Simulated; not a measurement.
## C2H5AlSi: single-point calculation

The run: single-point calculation of C2H5AlSi. Method and program: RKS PBE0-D4/def2-TZVPP.

The geometry comes from this level: PBE0-D4/def2-TZVP.

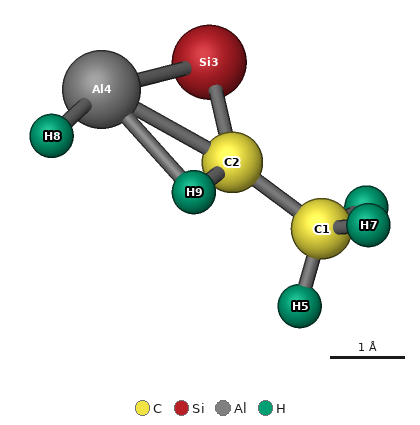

*The structure as given in the input (ball-and-stick view, seen at a tilt; atoms are numbered from 1 in the order of the input). Sticks mark near contacts.*

Bond lengths as drawn: Al–C 2.10 Å, Al–H 1.59 to 1.90 Å, Al–Si 2.30 Å, C–C 1.51 Å, C–H 1.09 to 1.12 Å and C–Si 1.82 Å.

The input:
```yaml
crystal:
  periodic: [false, false, false]
  atoms:
    - {symbol: C, position_ang: [0.499713, 1.160706, -0.821455]}
    - {symbol: C, position_ang: [-0.301652, 0.019464, -0.240401]}
    - {symbol: Si, position_ang: [-2.010079, 0.262850, 0.346789]}
    - {symbol: Al, position_ang: [-1.034526, -1.812448, 0.484189]}
    - {symbol: H, position_ang: [0.804599, 0.946852, -1.851509]}
    - {symbol: H, position_ang: [-0.080966, 2.084912, -0.824526]}
    - {symbol: H, position_ang: [1.415129, 1.335683, -0.246063]}
    - {symbol: H, position_ang: [0.029704, -2.993663, 0.370745]}
    - {symbol: H, position_ang: [0.408027, -0.851260, -0.297385]}
basis:
  gaussian: {orbitals: def2-TZVPP}
hamiltonian: {xc: pbe0, dispersion: d4}
output: {orbitals: {seedname: orbitals}}
```

Hardware: 2 threads of Arm Neoverse V1, 23 GiB of memory available, shared host.

Launch command:
```bash
dft run in.yaml --threads 2 --pin off --events-out ev --progress --plain --max-ram 4352MiB
```

Log:
```
Functional definition: PBE0
  name "PBE0"
  cite "Adamo & Barone, J. Chem. Phys. 110, 6158 (1999) doi:10.1063/1.478522"
  cite "Perdew, Burke & Ernzerhof, Phys. Rev. Lett. 77, 3865 (1996) doi:10.1103/PhysRevLett.77.3865"
  parent pbe
  parameter a = 0.25
  parameter kappa = 0.804
  parameter beta = 0.06672455060314922
  exchange = (1 - a)*pbe_x(kappa = kappa, mu = beta*pi^2/3) + a*exact_x
  correlation = pbe_c(beta = beta)
1246 factors; their error is unknown
mean field evaluation 1: about -16606.8820 eV, gradient 7.0e1 eV
mean field evaluation 2: about -16544.5711 eV, gradient 1.5e2 eV
mean field evaluation 4: about -16619.2941 eV, gradient 1.2e1 eV
mean field evaluation 8: about -16619.7726 eV, gradient 9.1e-2 eV
mean field evaluation 16: about -16619.7917 eV, gradient 1.7e-5 eV
mean field -16619.79174169 eV, -610.7660812076 hartree, gradient 1.7e-5 eV, S^2 0.000000; 0 other end points of the search recorded, 0 dependent functions left out
reference -16619.79177428 eV, -610.7660824053 hartree; 22, 22 occupied and 194, 194 virtual orbitals, 1246 factors
Total energy: -16619.96430288 eV, -610.7724227144 hartree
```

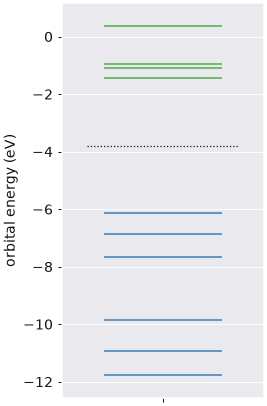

*Orbital energies near the frontier; the dotted line parts filled from empty levels, and levels within 0.02 eV of each other stand side by side.*

Highest filled −6.13 eV, lowest empty −1.44 eV, 4.69 eV apart.

Key numbers:

| quantity | value |
| --- | --- |
| outcome | converged |
| total energy | −16619.9643 eV |
| mean-field energy | −16619.7918 eV |
| dispersion energy | −0.1725 eV |
| SCF solution under orbital rotations | stable |
| HOMO | −6.13 eV |
| LUMO | −1.44 eV |
| wall time | 4.4 s (CPU time 8.4 s) |
| peak memory | 0.45 GiB |
